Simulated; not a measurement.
# MgS (Niningerite, Fm-3m): from the cell to its phonons, part 2 of 2

How does MgS (Niningerite, Fm-3m) vibrate, and is this structure a minimum?

DFT PBEsol, scalar-relativistic, plane waves, PAW.

So far. Step 3 (Tight relaxation): The forces vanish by symmetry and the pressure is 0.003 GPa, within the tolerances set. The cell now holds 17.39 Å³/atom. The relaxed cell has a = 5.182 Å (conventional setting).

### 4. Modes at Γ

The zone centre is the only wavevector solved here; it holds the modes that light can see, as far as symmetry allows. The response to a homogeneous field gives the Born charges and the dielectric tensor.

input.yaml

```yaml
crystal:
  lattice:
    - [0.0, 2.5909905693, 2.5909905693]
    - [2.5909905693, 0.0, 2.5909905693]
    - [2.5909905693, 2.5909905693, 0.0]
  atoms:
    - { symbol: Mg, position: [0.0, 0.0, 0.0] }
    - { symbol: S, position: [0.5, 0.5, 0.5] }
kpoints:
  mp_grid: { grid: [8, 8, 8] }
hamiltonian:
  xc: pbesol
scf:
  occupations: { method: fixed }
output:
  eigenvalues: true
phonons:
  method: dfpt
  dielectric: true
  rigid_motions: translations
```

Command:

```
dft run input.yaml --threads 4 --pin off --max-ram 7168MiB --backend cpu --events-out ev --progress --plain --runs-dir out
```

Numbers of over 12 decimals in the logs are rounded to 6 here.

What it wrote:

```text
[...]
Crystal: 2 atoms, lattice volume = 34.788 Å³
Basis set: ecut = 420 eV, 645 PW (Γ), exchange–correlation on 50×50×50 points (8 copies of the dense FFT grid, shifted against one another)
Bands: 12, of which v1, the nominal top of the filled ones, is band 8 counted from 1 (7 counted from 0)
Symmetry: 48 space group operations
k-points: 59 of 512 (irreducible under 8 space group operations, time reversal used)
[...]
SCF iter   1: F=—  HF=-2799.920734 eV  |F-HF|=—  |Δ(HF+E_count)|=         —  Δρ=3.82e-3  dr2=6.98e-3  ethr=1.77e-3  ⟨swp⟩=5.3  Hψ=3818  notcnv=0  defer=100
[...]
SCF iter   7: F=-2799.917650 eV  HF=-2799.917650 eV  |F-HF|=9.09e-13  |Δ(HF+E_count)|=  1.30e-10  Δρ=7.48e-8  dr2=1.93e-12  ethr=1.00e-12  ⟨swp⟩=6.0  Hψ=2764  notcnv=0
SCF 1 converged in 7 iterations: F = -2799.917650 eV  dr2 = 1.93e-12
[...]
DFPT response loops at Γ: preconditioner auto → none (the input reference at scf.mixing.eps_inf says where Resta's filter doesn't serve); β = 0.50; Broyden in place of MSR1
── the response to a field inside a basis, on 8×8×8 k-points: an SCF that follows is theirs, and a resumed run solves both again ──
Bands: 9, of which v1, the nominal top of the filled ones, is band 8 counted from 1 (7 counted from 0)
k-points: 60 of 512 (irreducible under 12 space group operations)
[...]
Eigensolver: Dense (60 Hₖ)
SCF iter   1: F=—  HF=-2799.916531 eV  |F-HF|=—  |Δ(HF+E_count)|=         —  Δρ=1.21e-4  dr2=8.59e-7  ethr=1.00e-1
[...]
SCF iter   3: F=-2799.916534 eV  HF=-2799.916534 eV  |F-HF|=1.15e-8  |Δ(HF+E_count)|=   7.19e-7  Δρ=9.77e-6  dr2=1.33e-8  ethr=1.11e-9
SCF 1 converged in 3 iterations: F = -2799.916534 eV  dr2 = 1.33e-8
[...]
SCF converged after 7 iterations
Free energy (F): -2799.917650 eV
[...]
Internal energy: -2799.917650 eV  (E = F + TS)
E sigma→0 (E₀):  -2799.917650 eV
Fermi energy:    6.477740 eV
[...]
--- Band table (eV; the first three rows and the last of 59) ---
  k-point 0: bands = [... 4 lower, -6.2739, 6.4777, 6.4777, 6.4777, 10.1678, 14.2831, 14.2831, 14.2831]
  k-point 1: bands = [... 4 lower, -6.1173, 5.4015, 6.3724, 6.3724, 10.9721, 13.9733, 14.5382, 14.5382]
  k-point 2: bands = [... 4 lower, -5.6925, 3.6012, 6.1436, 6.1436, 11.3466, 14.1918, 14.1918, 14.7379]
  k-point 58: bands = [... 4 lower, -4.4807, 3.1486, 3.1486, 4.0526, 11.7237, 14.3091, 14.3091, 14.4836]
--- Phonons (Γ-DFPT): 2 representative perturbations + reference, on 59 of 512 k-points (Σ response iterations 6) ---
  k mesh reduced under 8 symmetry operations, with k and −k counted as one. Each operation leaves every solved perturbation unchanged. A smaller set is not considered because the run solves the response to a homogeneous field
  ASR residual: 3.416e-5 → 0.000e0 eV/Å²; symmetrization residual: 3.584e-6 eV/Å²
  ASR residual per site (eV/Å²): 3.42e-5 2.23e-5
  Γ frequencies (cm⁻¹): 0.00 0.00 0.00 242.63 242.63 242.63
  ε∞ (high-frequency dielectric tensor):
        5.529552    -0.000000     0.000000
       -0.000000     5.529552     0.000000
        0.000000     0.000000     5.529552
  ε⁰ (static dielectric tensor: ions relaxed, cell fixed):
       14.808892    -0.000000    -0.000000
       -0.000000    14.808892     0.000000
       -0.000000     0.000000    14.808892
  ε⁰ − ε∞ (ionic part):
        9.279341    -0.000000    -0.000000
       -0.000000     9.279341     0.000000
       -0.000000     0.000000     9.279341
  softest optical mode at Γ: 242.63 cm⁻¹; the repairs (sum rule, projections) moved no ω² at Γ by more than (0.79 cm⁻¹)²
  Born effective charges Z* (e; rows j = field, columns β = displacement):
    site 0:
         2.31061    0.00000   -0.00000
        -0.00000    2.31061   -0.00000
        -0.00000   -0.00000    2.31061
    site 1:
        -2.31061   -0.00000    0.00000
         0.00000   -2.31061    0.00000
         0.00000    0.00000   -2.31061
  Z* charge neutrality: 2.114e-4 e pre-enforcement
  solved inside a basis spanned on kpoints, on 8×8×8 k-points, its susceptibility summed on 12×12×12: ε∞ is read to err by 1.4e-2, Z* by 1.1e-2 e (field_mesh: kpoints solves on kpoints); Z* is corrected for what the basis lacks
  optical modes at Γ without the LO–TO term, one row a degenerate level:
      ω (cm⁻¹)  modes    IR ((D/Å)²/amu)
        242.63      3            26.7292
  optical modes at Γ + LO–TO along q̂ = [1.0000, 0.0000, 0.0000]:
      ω (cm⁻¹)  modes    IR ((D/Å)²/amu)
        242.63      2            17.8195
        397.06      1             8.9097
  optical modes at Γ + LO–TO along q̂ = [0.0000, 1.0000, 0.0000]:
      ω (cm⁻¹)  modes    IR ((D/Å)²/amu)
        242.63      2            17.8195
        397.06      1             8.9097
  optical modes at Γ + LO–TO along q̂ = [0.0000, 0.0000, 1.0000]:
      ω (cm⁻¹)  modes    IR ((D/Å)²/amu)
        242.63      2            17.8195
        397.06      1             8.9097
```

The job ended after 5.9 s (4 threads of Arm Neoverse V2, shared host; peak memory 0.46 GiB).

Numbers from this step:

```
sum-rule residual before enforcement                    : 3.42e-5 eV/Å²
miss of the charge sum rule                             : 2.11e-4 e
estimated error of the dielectric tensor                : 0.01380
estimated error of the Born charges                     : 0.01061 e
point group                                             : m-3m
highest optical mode at the zone centre (no LO-TO term) : 242.6 cm⁻¹
lowest optical zone-centre mode                         : 242.6 cm⁻¹
mean high-frequency dielectric constant                 : 5.530
largest Born charge (third of the trace)                : 2.311 e
mean static dielectric constant                         : 14.81
top of the zone-centre spectrum with the field          : 397.1 cm⁻¹
```

Without the LO-TO term. Patterns of degenerate modes are one choice out of their space. The modes at Γ (shares of kinetic energy by element, %):

```tsv
mode	frequency (cm⁻¹)	symmetry	Mg %	S %
1	0.0	acoustic	43	57
2	0.0	acoustic	43	57
3	0.0	acoustic	43	57
4	242.6	T1u	57	43
5	242.6	T1u	57	43
6	242.6	T1u	57	43
```

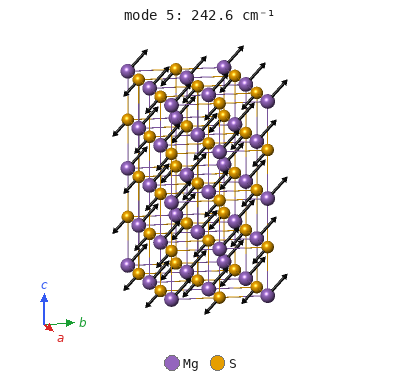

Displacement patterns of mode 5 at Γ; arrows are exaggerated. 2×1×2 conventional cells are drawn. Some periodic images of atoms are drawn too.

Optical modes at the zone centre, without and with the macroscopic field of the longitudinal modes; each column is sorted by frequency, so a row need not hold one and the same mode. Modes with and without the field, by row:

```tsv
rank among optical modes	no field (cm⁻¹)	q along (1, 0, 0) (cm⁻¹)
1	242.6	242.6
2	242.6	242.6
3	242.6	397.1
```

Born charge (rows field, columns displacement) (e), principal values of the symmetric part by kind of site:

```tsv
atom	atoms with these values	low	middle	high	mean
Mg1	1	2.31	2.31	2.31	2.31
S2	1	-2.31	-2.31	-2.31	-2.31
```

In full for Mg1:

```
2.31 0.00 0.00
0.00 2.31 0.00
0.00 0.00 2.31
```

High-frequency dielectric tensor:

```
5.53 0.00 0.00
0.00 5.53 0.00
0.00 0.00 5.53
```

Static dielectric tensor (ions relaxed, fixed cell):

```
14.81  0.00  0.00
 0.00 14.81  0.00
 0.00  0.00 14.81
```

Transverse modes. Infrared lines, with heights relative to the strongest:

```tsv
position (cm⁻¹)	label	relative intensity
243	T1u	100
```

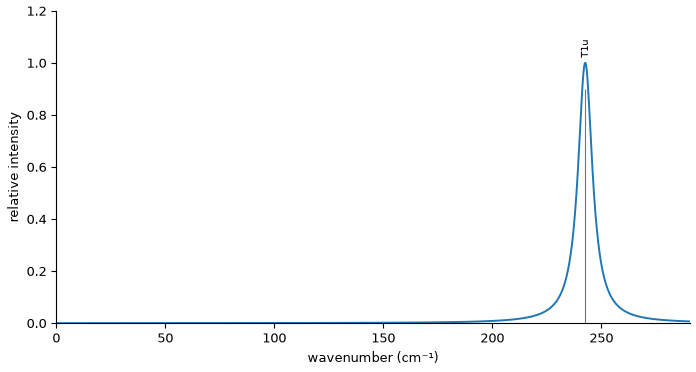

The infrared spectrum, broadened with Lorentzians of width 8 cm⁻¹; bars mark the lines.

Before it was imposed, the acoustic sum rule was missed by 3.4e-5 eV/Å² and the charge sum rule by 2.1e-4 e. Small misses are needed for a sound result but don't prove that mesh and cutoff are converged. The lowest optical mode is real, 243 cm⁻¹.

### 5. Summary of results

* space group after relaxation (within 0.01 Å): Fm-3m
* volume per atom: 17.4 Å³
* gap on the k-mesh: 2.73 eV
* highest optical mode at the zone centre (no LO-TO term): 243 cm⁻¹
* top of the zone-centre spectrum with the field: 397 cm⁻¹
* lowest optical zone-centre mode: 243 cm⁻¹
* mean high-frequency dielectric constant: 5.53
* mean static dielectric constant: 14.8
* largest Born charge (third of the trace): 2.31 e
* imaginary modes at Γ (the only wavevector solved): none

In words: The structure is stable against zone-centre distortions, since no mode there is imaginary; other wavevectors were not solved, so zone-boundary instabilities are untested. Without the field, the optical modes at Γ form one degenerate level at 243 cm⁻¹. No dispersion was computed. With the macroscopic field of the longitudinal modes the top of the zone-centre spectrum lies at 397 cm⁻¹, against 243 cm⁻¹ without it. Lattice motion raises the mean dielectric constant from 5.530 to 14.81. The strongest infrared line is at 243 cm⁻¹. These are harmonic frequencies at zero temperature: anharmonic shifts, linewidths and thermal expansion are left out.

[Logs are printed without paths, hosts, clocks, repeated set-up lines and the standing remarks that a program may print on its own settings, such as how far it seeks lower states.]

[Hosts, paths, dates, database ids (printed as entryN), source tags and the programs' standing remarks are cut or masked in the printed files.]
